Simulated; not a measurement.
**Single-point calculation of WHSe$_{2}$**

The run: single-point calculation of WHSe$_{2}$ (slab, 4 atoms in the cell). Method and program: DFT, PBE, dispersion d3bj, plane waves, PAW, PAW set soft_1, spin-polarised.

The structure derives from an entry of the Crystallography Open Database.

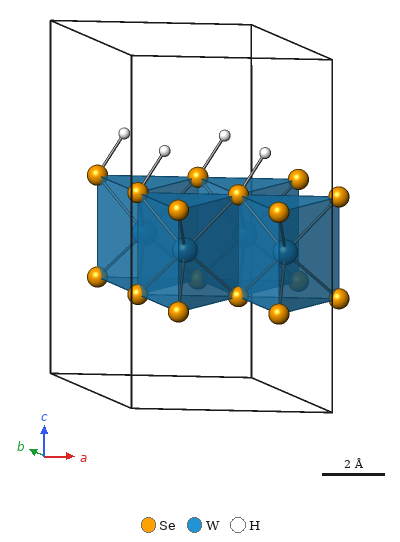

The structure as given in the input (polyhedral view of the 2 × 2 repeat of the cell, with the vacuum cut short, seen slightly off an axis; polyhedra are completed across the faces of the cell). An atom can appear more than once, as a periodic image.

Input
```yaml
crystal:
  lattice:
    - [3.2854927591, 0.0, 0.0]
    - [-1.6427463796, 2.8453201933, 0.0]
    - [0.0, 0.0, 18.8693234556]
  atoms:
    - { symbol: Se, position: [0.3333333333, 0.6666666666, 0.2119842828] }
    - { symbol: W, position: [0.6666666667, 0.3333333334, 0.3012647349] }
    - { symbol: Se, position: [0.3333333333, 0.6666666666, 0.3905451869] }
    - { symbol: H, position: [0.6666666667, 0.8333333334, 0.4599125163], spin: 1.0 }
basis:
  ecutwfc: 420
kpoints:
  mp_grid: { grid: [9, 9, 1] }
hamiltonian:
  xc: pbe
  pseudopotentials: { kind: paw, paw: { folder: soft_1 } }
  dispersion: d3bj
scf:
  occupations: { method: gaussian, width: 0.05 }
output:
  forces: true
  eigenvalues: true
magnetization:
  spin_polarized: true
efield:
  axis: 3
  dipole_correction: true
  ramp_width: 0.04
```

Launched with:
```bash
dft run input.yaml --threads 1 --pin off --max-ram 3072MiB --backend cpu --events-out ev --progress --plain --runs-dir out
```

Log
```
Engine: dft, x86_64-unknown-linux-gnu
Pseudopotentials: kind: paw
Pseudopotential: Se, paw, valence charge 16, recommended cutoff 420 eV (normal), [file]
Pseudopotential: W, paw, valence charge 14, recommended cutoff 420 eV (normal), [file]
Pseudopotential: H, paw, valence charge 1, recommended cutoff 420 eV (normal), [file]
Functional definition: PBE
  parameter kappa = 0.804
  parameter beta = 0.06672455060314922
  exchange = pbe_x(kappa = kappa, mu = beta*pi^2/3)
  correlation = pbe_c(beta = beta)
Crystal: 4 atoms, lattice volume = 176.396 Å³
Basis set: ecut = 420 eV, 3519 PW (Γ), exchange–correlation on 48×48×256 points (8 copies of the dense FFT grid, shifted against one another)
Bands: 29, of which v1, the nominal top of the filled ones, is band 24 counted from 1 (23 counted from 0)
Symmetry: 2 space group operations
k-points: 25 of 81 (time reversal used)
Non-local potential: Se, projectors of the file, l = 0: 2, l = 1: 2, l = 2: 3, l = 3: 1
Non-local potential: W, projectors of the file, l = 0: 3, l = 1: 2, l = 2: 2, l = 3: 1
Non-local potential: H, projectors of the file, l = 0: 2, l = 1: 1
PAW form: soft (Blöchl's): semilocal exchange-correlation on the pseudo side does not see the compensation charge
PAW one-centre angular grid: Se, 590 points (default); XC on 64 Gauss nodes
PAW one-centre angular grid: W, 590 points (default); XC on 64 Gauss nodes
PAW one-centre angular grid: H, 110 points (default); XC on 64 Gauss nodes
Initial density: superposition of atomic densities (neutral atoms: chi_scale 0, normalization atom)
Starting moments: Σ|m| = 1 μB on 1 of 4 sites
Initial wavefunctions: pseudopotential atomic-orbital guess
Functional: x = pbe(κ = 0.804, μ = 0.2195149727645171), c = pbe(β = 0.06672455060314922)
SCF iter   1: F=—  HF=-21340.579908 eV  |F-HF|=—  |Δ(HF+E_count)|=         —  Δρ=1.46e-2 (↑1.21e-2 ↓1.46e-2)  dr2=1.50e0  dr2_m=1.18e-1  M=0.679 μB ∫|m|=0.736 μB  β_m=0.30  ethr=3.10e-3  p=-0.000 e·Å  D=-1.18e-7 V/Å  ΔV_dip=0.00 eV  dr2_dipole=6.92e-2  V_vac-E_F(+/−)=5.12/5.12 eV  ⟨swp⟩=9.2  Hψ=7125  notcnv=0
efield: sawtooth ramp at fractional position 0.8159 (placed from the atoms, in the widest stretch of the axis that holds none; the zero of the levels goes with the place), width 0.0400; the density the first Hamiltonian is built on has a dipole p = -0.000 e·Å; the dipole correction subtracts the counter field D = -1.18e-7 V/Å, which shifts the + side's vacuum level by +0.00 eV against the − side's; the planar-averaged density in the ramp window peaks in size at 1.0e-6 e/Å³
preconditioner: auto → LDOS  [metal: Δε(μ)=0.030 eV  Ē_g=9.244 eV  σ=0.050 eV  W_gap=0.32  n_scr=12 (ndim 8)  ℏωp=12.2 eV  f_vac=0.608  D(μ)=1.20/eV (n_scr^D=6)]
spin=Collinear: LDOS preconditioning applied to the charge; magnetization (m = ρ↑ − ρ↓) channel mixes plain (no charge-response kernel on spin).
SCF iter   2: F=—  HF=-21340.580156 eV  |F-HF|=—  |Δ(HF+E_count)|=   2.48e-4  Δρ=1.20e-2 (↑8.35e-3 ↓1.20e-2)  dr2=4.98e-1  dr2_m=8.74e-2  M=0.631 μB ∫|m|=0.677 μB  β_m=0.30  ethr=3.10e-3  p=-0.008 e·Å  D=-8.19e-3 V/Å  ΔV_dip=0.15 eV  dr2_dipole=3.17e-2  V_vac-E_F(+/−)=4.85/4.69 eV  ⟨swp⟩=2.2  Hψ=2105  notcnv=0  defer=55  κ⁻¹=1.0e0(r=1)
SCF iter   3: F=—  HF=-21340.614759 eV  |F-HF|=—  |Δ(HF+E_count)|=   3.46e-2  Δρ=8.91e-3 (↑5.13e-3 ↓8.91e-3)  dr2=6.42e-2  dr2_m=6.62e-2  M=0.533 μB ∫|m|=0.576 μB  β_m=0.30  ethr=1.06e-3  p=-0.008 e·Å  D=-8.24e-3 V/Å  ΔV_dip=0.16 eV  dr2_dipole=3.27e-3  V_vac-E_F(+/−)=4.37/4.22 eV  ⟨swp⟩=2.5  Hψ=2030  notcnv=0  defer=55  κ⁻¹=1.6e-2(r=2)
SCF iter   4: F=—  HF=-21340.684117 eV  |F-HF|=—  |Δ(HF+E_count)|=   6.94e-2  Δρ=6.90e-3 (↑4.25e-3 ↓6.90e-3)  dr2=2.38e-2  dr2_m=4.88e-2  M=0.448 μB ∫|m|=0.489 μB  β_m=0.30  ethr=1.37e-4  p=0.007 e·Å  D=7.53e-3 V/Å  ΔV_dip=-0.14 eV  dr2_dipole=2.68e-3  V_vac-E_F(+/−)=4.13/4.27 eV  ⟨swp⟩=2.6  Hψ=2178  notcnv=0  defer=55  κ⁻¹=2.9e-3(r=3)
SCF iter   5: F=—  HF=-21340.735885 eV  |F-HF|=—  |Δ(HF+E_count)|=   5.18e-2  Δρ=6.30e-3 (↑3.28e-3 ↓6.30e-3)  dr2=3.19e-2  dr2_m=3.53e-2  M=0.346 μB ∫|m|=0.390 μB  β_m=0.30  ethr=5.06e-5  p=0.007 e·Å  D=7.22e-3 V/Å  ΔV_dip=-0.14 eV  dr2_dipole=4.00e-3  V_vac-E_F(+/−)=4.15/4.29 eV  ⟨swp⟩=2.2  Hψ=1986  notcnv=0  defer=54  κ⁻¹=1.3e-4(r=4)
SCF iter   6: F=—  HF=-21340.774144 eV  |F-HF|=—  |Δ(HF+E_count)|=   3.83e-2  Δρ=5.79e-3 (↑2.76e-3 ↓5.79e-3)  dr2=4.41e-2  dr2_m=2.76e-2  M=0.251 μB ∫|m|=0.299 μB  β_m=0.30  ethr=5.06e-5  p=0.008 e·Å  D=7.72e-3 V/Å  ΔV_dip=-0.15 eV  dr2_dipole=4.12e-3  V_vac-E_F(+/−)=4.08/4.23 eV  ⟨swp⟩=2.1  Hψ=2051  notcnv=0  defer=53  κ⁻¹=1.3e-4(r=5)
SCF iter   7: F=—  HF=-21340.802268 eV  |F-HF|=—  |Δ(HF+E_count)|=   2.81e-2  Δρ=4.92e-3 (↑2.41e-3 ↓4.92e-3)  dr2=4.36e-2  dr2_m=1.96e-2  M=0.203 μB ∫|m|=0.248 μB  β_m=0.30  ethr=5.06e-5  p=0.014 e·Å  D=1.48e-2 V/Å  ΔV_dip=-0.28 eV  dr2_dipole=4.90e-3  V_vac-E_F(+/−)=3.95/4.23 eV  ⟨swp⟩=2.1  Hψ=2020  notcnv=0  defer=52  κ⁻¹=9.3e-5(r=6)
SCF iter   8: F=—  HF=-21340.820673 eV  |F-HF|=—  |Δ(HF+E_count)|=   1.84e-2  Δρ=4.24e-3 (↑2.08e-3 ↓4.24e-3)  dr2=4.19e-2  dr2_m=1.39e-2  M=0.161 μB ∫|m|=0.203 μB  β_m=0.30  ethr=5.06e-5  p=0.018 e·Å  D=1.89e-2 V/Å  ΔV_dip=-0.36 eV  dr2_dipole=5.28e-3  V_vac-E_F(+/−)=3.87/4.23 eV  ⟨swp⟩=1.8  Hψ=1827  notcnv=0  defer=52  κ⁻¹=1.2e-5(r=7)
SCF iter   9: F=—  HF=-21340.833606 eV  |F-HF|=—  |Δ(HF+E_count)|=   1.29e-2  Δρ=3.81e-3 (↑1.88e-3 ↓3.81e-3)  dr2=4.27e-2  dr2_m=1.03e-2  M=0.112 μB ∫|m|=0.154 μB  β_m=0.47  ethr=5.06e-5  p=0.018 e·Å  D=1.89e-2 V/Å  ΔV_dip=-0.36 eV  dr2_dipole=5.41e-3  V_vac-E_F(+/−)=3.87/4.22 eV  ⟨swp⟩=1.6  Hψ=1540  notcnv=0  defer=52
Mixer restart at iter 9: flushing history
spin-set hold released at iteration 9 (site moments contracting): the magnetisation degrees of freedom join the quasi-Newton model from the next iteration; the mixer history was flushed
SCF iter  10: F=—  HF=-21340.844194 eV  |F-HF|=—  |Δ(HF+E_count)|=   1.06e-2  Δρ=3.00e-3 (↑1.44e-3 ↓3.00e-3)  dr2=3.40e-2  dr2_m=5.88e-3  M=0.068 μB ∫|m|=0.107 μB  β_m=0.62  ethr=5.06e-5  p=0.018 e·Å  D=1.84e-2 V/Å  ΔV_dip=-0.35 eV  dr2_dipole=5.13e-3  V_vac-E_F(+/−)=3.86/4.21 eV  ⟨swp⟩=1.9  Hψ=1664  notcnv=0  defer=52
density mixer auto → msr1: a metal under ldos (density of states about μ 0.66 of a free-electron gas's, 12 screened modes)
SCF iter  11: F=—  HF=-21340.851771 eV  |F-HF|=—  |Δ(HF+E_count)|=   7.58e-3  Δρ=7.92e-4 (↑7.92e-4 ↓6.15e-4)  dr2=6.53e-3  dr2_m=3.50e-4  M=-0.031 μB ∫|m|=0.032 μB  β_m=0.73  ethr=5.06e-5  p=0.014 e·Å  D=1.46e-2 V/Å  ΔV_dip=-0.27 eV  dr2_dipole=1.40e-3  V_vac-E_F(+/−)=3.89/4.16 eV  ⟨swp⟩=2.3  Hψ=2110  notcnv=0  defer=52
SCF iter  12: F=—  HF=-21340.851766 eV  |F-HF|=—  |Δ(HF+E_count)|=   4.21e-6  Δρ=4.03e-4 (↑4.03e-4 ↓2.48e-4)  dr2=1.49e-3  dr2_m=5.37e-5  M=-0.020 μB ∫|m|=0.022 μB  β_m=0.72  ethr=1.39e-5  p=0.011 e·Å  D=1.17e-2 V/Å  ΔV_dip=-0.22 eV  dr2_dipole=4.67e-4  V_vac-E_F(+/−)=3.93/4.15 eV  ⟨swp⟩=1.6  Hψ=1748  notcnv=0  defer=52
SCF iter  13: F=—  HF=-21340.851699 eV  |F-HF|=—  |Δ(HF+E_count)|=   6.70e-5  Δρ=1.87e-4 (↑1.45e-4 ↓1.87e-4)  dr2=2.00e-4  dr2_m=1.84e-5  M=-0.004 μB ∫|m|=0.007 μB  β_m=0.74  ethr=3.18e-6  p=0.009 e·Å  D=9.25e-3 V/Å  ΔV_dip=-0.17 eV  dr2_dipole=5.98e-6  V_vac-E_F(+/−)=3.96/4.13 eV  ⟨swp⟩=2.0  Hψ=1775  notcnv=0  defer=52
SCF iter  14: F=—  HF=-21340.851684 eV  |F-HF|=—  |Δ(HF+E_count)|=   1.49e-5  Δρ=7.94e-5 (↑6.58e-5 ↓7.94e-5)  dr2=2.18e-5  dr2_m=5.81e-6  M=-0.005 μB ∫|m|=0.006 μB  β_m=0.84  ethr=4.26e-7  p=0.009 e·Å  D=8.82e-3 V/Å  ΔV_dip=-0.17 eV  dr2_dipole=6.71e-6  V_vac-E_F(+/−)=3.97/4.13 eV  ⟨swp⟩=2.1  Hψ=1881  notcnv=0  defer=50
SCF iter  15: F=—  HF=-21340.851690 eV  |F-HF|=—  |Δ(HF+E_count)|=   5.55e-6  Δρ=2.27e-5 (↑2.00e-5 ↓2.27e-5)  dr2=1.23e-6  dr2_m=6.33e-7  M=-0.002 μB ∫|m|=0.003 μB  β_m=0.84  ethr=4.63e-8  p=0.008 e·Å  D=8.42e-3 V/Å  ΔV_dip=-0.16 eV  dr2_dipole=4.32e-9  V_vac-E_F(+/−)=3.97/4.13 eV  ⟨swp⟩=2.5  Hψ=2565  notcnv=0  defer=50
SCF iter  16: F=—  HF=-21340.851692 eV  |F-HF|=—  |Δ(HF+E_count)|=   1.59e-6  Δρ=8.89e-6 (↑8.30e-6 ↓8.89e-6)  dr2=1.47e-7  dr2_m=9.88e-8  M=-0.001 μB ∫|m|=0.001 μB  β_m=0.76  ethr=2.61e-9  p=0.008 e·Å  D=8.34e-3 V/Å  ΔV_dip=-0.16 eV  dr2_dipole=5.17e-9  V_vac-E_F(+/−)=3.97/4.13 eV  ⟨swp⟩=2.8  Hψ=2745  notcnv=0  defer=50
SCF iter  17: F=—  HF=-21340.851692 eV  |F-HF|=—  |Δ(HF+E_count)|=   1.77e-7  Δρ=4.52e-6 (↑4.52e-6 ↓4.39e-6)  dr2=1.26e-8  dr2_m=2.88e-8  M=-0.000 μB ∫|m|=0.000 μB  β_m=0.88  ethr=2.13e-10  p=0.008 e·Å  D=8.32e-3 V/Å  ΔV_dip=-0.16 eV  dr2_dipole=9.10e-11  V_vac-E_F(+/−)=3.98/4.13 eV  ⟨swp⟩=13.4  Hψ=7219  notcnv=0
SCF iter  18: F=—  HF=-21340.851692 eV  |F-HF|=—  |Δ(HF+E_count)|=   7.24e-8  Δρ=1.02e-6 (↑9.90e-7 ↓1.02e-6)  dr2=6.43e-9  dr2_m=8.30e-10  M=0.000 μB ∫|m|=0.000 μB  β_m=0.82  ethr=2.69e-11  p=0.008 e·Å  D=8.31e-3 V/Å  ΔV_dip=-0.16 eV  dr2_dipole=3.43e-10  V_vac-E_F(+/−)=3.98/4.13 eV  ⟨swp⟩=5.8  Hψ=5125  notcnv=0
SCF iter  19: F=—  HF=-21340.851692 eV  |F-HF|=—  |Δ(HF+E_count)|=   1.99e-9  Δρ=4.49e-7 (↑4.49e-7 ↓4.02e-7)  dr2=8.30e-10  dr2_m=1.97e-10  M=0.000 μB ∫|m|=0.000 μB  β_m=0.74  ethr=1.37e-11  p=0.008 e·Å  D=8.31e-3 V/Å  ΔV_dip=-0.16 eV  dr2_dipole=9.30e-13  V_vac-E_F(+/−)=3.98/4.13 eV  ⟨swp⟩=4.7  Hψ=4188  notcnv=0
SCF iter  20: F=-21340.851692 eV  HF=-21340.851692 eV  |F-HF|=1.46e-11  |Δ(HF+E_count)|=  1.06e-10  Δρ=1.10e-7 (↑1.10e-7 ↓1.01e-7)  dr2=9.33e-12  dr2_m=1.61e-11  M=0.000 μB ∫|m|=0.000 μB  ethr=1.77e-12  p=0.008 e·Å  D=8.31e-3 V/Å  ΔV_dip=-0.16 eV  dr2_dipole=6.48e-13  V_vac-E_F(+/−)=3.98/4.13 eV  ⟨swp⟩=3.2  Hψ=3756  notcnv=0
SCF 1 converged in 20 iterations: F = -21340.851692 eV  dr2 = 9.33e-12
  greatest PAW one-centre occupation: 1.000 electrons in one spin orbital (limit 2), on the Se atom at site 2 (counted from 0), in its partial waves of l = 2
```

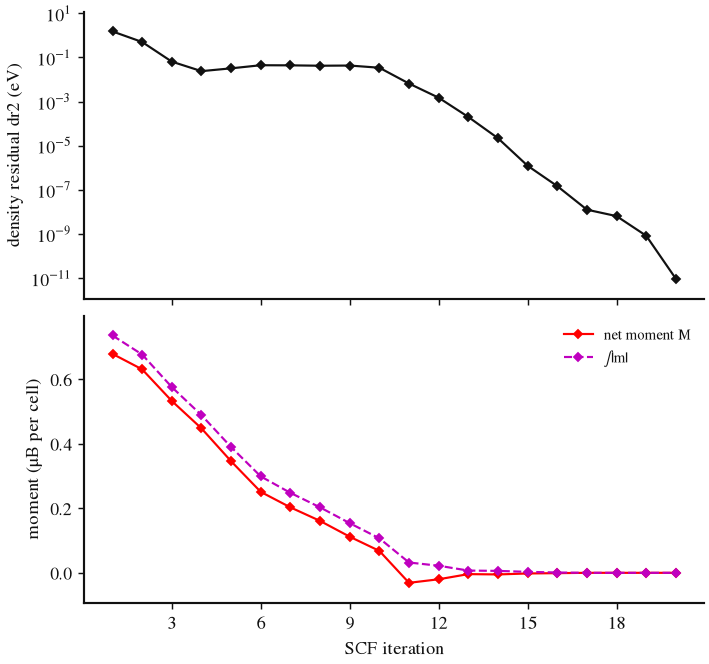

Convergence of the self-consistent field: density residual dr2 and magnetic moment against the SCF iteration. The residual falls almost steadily, with no more than small rises. The net moment goes from 0.7 to 0.0 μB per cell, and ∫|m| falls to zero.

```
WARN: the starting moments were not kept: the SCF closed with an absolute magnetisation of 6.2e-6 μB, where they sum to 1 μB in size (1 site). That is at most 0.1 of that sum. Measured as dr2_m measures the in/out step, that magnetisation stands 4.6e-12 eV from none, at or under the dr2_threshold of 1.0e-7 eV: it is no larger than a step whose dr2_m would equal this threshold. The system may hold no moment; this SCF shows only that its start led to no more than that. To try another start: raise the starting moments (crystal.atoms[].spin, magnetization.per_species, magnetization.initial_magnetization, or on a non-collinear deck that types none of these the spinor_matrix: blocks that start its atoms; where the total moment is fixed, keep their sum and leave initial_magnetization as it is; typed ones take the place of any that the run laid by itself, positive ones on a crystal's lanthanoids without a Hubbard term where scf.initial_density.shell_occupations: [] is typed) or, if the notice of its spin-set hold's release reads "site moments contracting" or "site moments show no strong build", lengthen the hold (scf.mixing.spin_hold: { on: { confirm: 4 } }). Each may lead to a state that holds a moment. A second SCF, from the converged charge density, with the starting moments and any scf.initial_density.shell_occupations laid on it anew, would have followed, and was not run: the deck does not ask for one (magnetization.retry_lost_moments is false, the default). To let it run, set magnetization.retry_lost_moments: true and run the deck again, where that key's refused combinations let it; where memory then withholds it, that run's warning says so.
SCF converged after 20 iterations
Magnetization: 0.0000 μB (23.5000 up, 23.5000 down)
Absolute magnetization: 0.0000 μB (∫|ρ↑−ρ↓|, with the PAW one-centre terms)
Spin contamination: 0.0000 ħ² per cell (⟨S²⟩ above its minimum at these occupations)
Per-site moments (μB) at R_I (Å): [(8.338809251297717e-7, 1.0465019609148338), (-1.7203439229623401e-6, 1.0465019603979688), (4.141401403761886e-8, 0.6667709923320574), (9.872294899917587e-7, 0.6667709923320574)]
Free energy (F): -21340.851692 eV
Harris-Foulkes:  -21340.851692 eV  (|F-HF|=1.46e-11)
Internal energy: -21340.849551 eV  (E = F + TS)
E sigma→0 (E₀):  -21340.850621 eV
Entropy (-TS):   -0.002141 eV (-0.535 meV/atom)
Fermi energy:    2.109690 eV
Dipole field:    D = 0.008310 V/Å  (p = 0.008100 e·Å, saw-weighted, corrected)
Work function:   Φ+ = 3.9754 eV   Φ− = 4.1322 eV
Levels:          The Fermi level and band energies are counted from a zero that moves with the ramp; work functions are not
--- Per-component energies (eV) ---
  E_band       = -1387.376474
  E_kinetic    = 658.626035
  E_local      = -40329.954849  (includes V_loc(G=0)·N_el)
  E_nonlocal   = -732.644009
  E_hartree    = 19989.870111
  E_xc         = -447.240728
  E_vxc        = -424.363771  (∫ρ·V_xc dr)
  E_paw        = -12838.496442  (= ΣΔE_a)
  E_vpaw       = -539.009481  (= ΣTr[D̂ρ^β])
  E_aug_tail   = -0.001439  (compensation charges beyond the density's cutoff)
  E_efield     = 0.000034  (sawtooth field / dipole correction)
  E_vefield    = 0.230792  (∫n·V_field dr)
  E_ewald      = 12360.095537
  E_disp       = -1.103799  (pairwise vdW)
  E_smearing   = -0.002141  (= −TS)
  E_closure    = 0.000000  (closes the sum)
  Σ components = -21340.851692   (vs F -21340.851692, Δ=0.00e0)
--- Forces (eV/Å), atoms counted from 1 ---
  atom   1  Se    -0.05983328    -0.03454476    -0.08532388
  atom   2  W     -0.63368250    -0.36585676    -0.84684074
  atom   3  Se     0.41230567     0.23804479     0.92377537
  atom   4  H      0.28120894     0.16235606     0.00838393
  max |Σ_I F_I| component: 5.32e-6 eV/Å
--- Band table (eV; the first three rows and the last of 50) ---
  k-point 0 ↑: bands = ["-72.8257", "-47.1939", "-47.1643", "-47.1544", "-47.0774", "-47.0703", "-46.4757", "-46.4744", "-46.4441", "-46.4431", "-46.4306", "-37.1206", "-36.9863", "-36.9311", "-14.2600", "-12.8426", "-6.2280", "-2.8641", "-1.3396", "-1.3220", "-0.2670", "-0.2195", "0.2192", "2.9732", "3.7737", "4.0995", "4.1266", "4.1539", "5.6285"]
  k-point 1 ↑: bands = ["-72.8245", "-47.1938", "-47.1644", "-47.1543", "-47.0773", "-47.0700", "-46.4756", "-46.4740", "-46.4442", "-46.4433", "-46.4303", "-37.1150", "-37.0105", "-36.9417", "-14.0898", "-12.7335", "-6.0427", "-2.8625", "-1.8975", "-1.2263", "-0.7376", "-0.4755", "0.3210", "2.6304", "3.4645", "3.6330", "4.1877", "4.6072", "5.9743"]
  k-point 2 ↑: bands = ["-72.8214", "-47.1936", "-47.1647", "-47.1540", "-47.0771", "-47.0692", "-46.4755", "-46.4728", "-46.4445", "-46.4437", "-46.4297", "-37.1018", "-37.0762", "-36.9624", "-13.6269", "-12.4277", "-5.6019", "-3.1136", "-2.8996", "-1.8176", "-1.1220", "-0.6680", "0.0815", "2.1193", "3.1986", "3.5331", "4.4389", "5.1463", "6.6072"]
  k-point 24 ↓: bands = ["-72.8150", "-47.1950", "-47.1641", "-47.1521", "-47.0741", "-47.0707", "-46.4741", "-46.4715", "-46.4458", "-46.4438", "-46.4284", "-37.1657", "-37.0650", "-37.0592", "-12.4058", "-11.5325", "-5.9500", "-4.8908", "-3.6694", "-2.3042", "-1.7249", "-1.1037", "0.4408", "1.3637", "3.5826", "4.0147", "4.6601", "5.2940", "7.4069"]
```

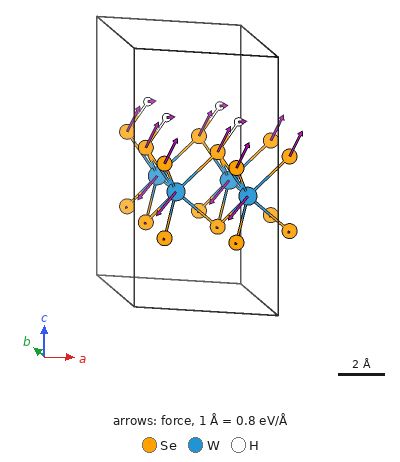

Forces on the atoms as pink arrows (ball-and-stick view of the 2 × 2 repeat of the cell, with the vacuum cut short, seen slightly off an axis; bonded neighbours outside the cell are drawn too). The largest act on W2 (1.12 eV/Å); Se3 (1.04 eV/Å). Atoms are counted from 1 in the order of the input and aren't labelled in the picture. The geometry is not a stationary point of this energy.

Key numbers

- outcome: converged
- electrons treated: 47
- free energy: −21340.8517 eV
- Fermi energy: 2.110 eV
- gap on the k-point mesh: none (metallic)
- net moment of the cell: 0.00 μB
- integrated absolute moment: 0.00 μB
- largest force (length of the vector): 1.119 eV/Å
- hardware: 1 thread of Intel Xeon @ 2.50GHz (Skylake/Cascade Lake), 32 GiB of memory available, shared host
- wall time: 34 s
- peak memory: 0.56 GiB

The program warns: some starting moments were not kept. Spin–orbit coupling is left out, which matters for W.
